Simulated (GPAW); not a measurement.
The Ti L₃ edge of atom 3 in TiSe (P6_3/mmc), with 6 Se at 2.58 Å (octahedral, site symmetry -3m), was computed in 2 ways: excited-electron core hole (neutral cell) and no core hole. Program and functional: GPAW, LDA, Gaussian full width 0.9 eV up to 4 eV, rising linearly to 3.5 eV at 25 eV; cells of 4 and 12 atoms (the run without a hole in the smaller).

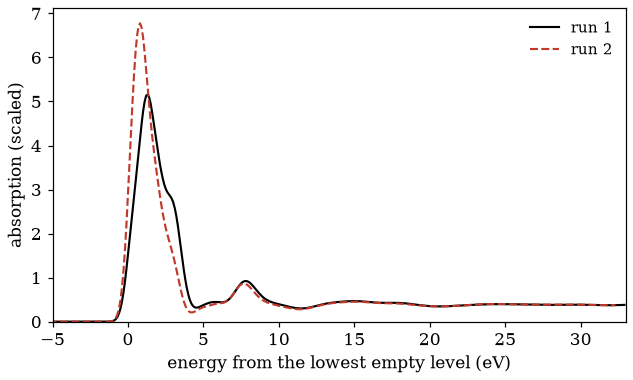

Each run is counted from its own lowest empty level or Fermi level and scaled to a mean of 1 over its first 20 eV.

Q: Which run is which?

Run 1: no core hole (area from −2 to 6 eV 14.0, main maxima 1.3 eV (5.16), 7.8 eV (0.92) and 15.0 eV (0.47)). Run 2: excited-electron core hole (neutral cell) (area from −2 to 6 eV 14.7, main maxima 0.8 eV (6.78) and 7.7 eV (0.86)). With each curve scaled to its own mean, the area from −2 to 6 eV with the hole is 14.7 against 14.0, and the centre of weight from −1 to 20 eV moves by -0.5 eV (first and strongest maxima below 20 eV: 1.3 eV (5.16), 7.8 eV (0.92) and 15.0 eV (0.47) without the hole, 0.8 eV (6.78) and 7.7 eV (0.86) with it); the shape changes all the same, by 41 % r.m.s.

Measured cost of the runs behind these results (GPAW, LDA, TiSe, cutoff 430 eV), all on 4 MPI ranks of Intel Xeon Platinum 8488C (Sapphire Rapids), shared host:

| run | atoms | k-mesh | spectrum's k-mesh | empty bands | core hole | wall time |
| --- | --- | --- | --- | --- | --- | --- |
| SCF | 4 | 8×8×4 | – | – | – | 11 s |
| core-level spectrum | 4 | 11×11×6 | 9×9×5 | 54 | – | 35 s |
| core-level spectrum | 12 | 4×4×4 | 5×5×5 | 155 | XCH | 2.7 min |

[Hosts, paths, dates, database ids (printed as entryN), source tags and the programs' standing remarks are cut or masked in the printed files.]

[Lists of maxima count a maximum above −3 eV only where it reaches 4 % of the highest in the window and stands out from its surroundings by 2 % of it (1.5 % where it reaches 55 %); shoulders and weaker maxima are passed over, and of the rest the first, up to two pre-edge ones and the few strongest are named.]
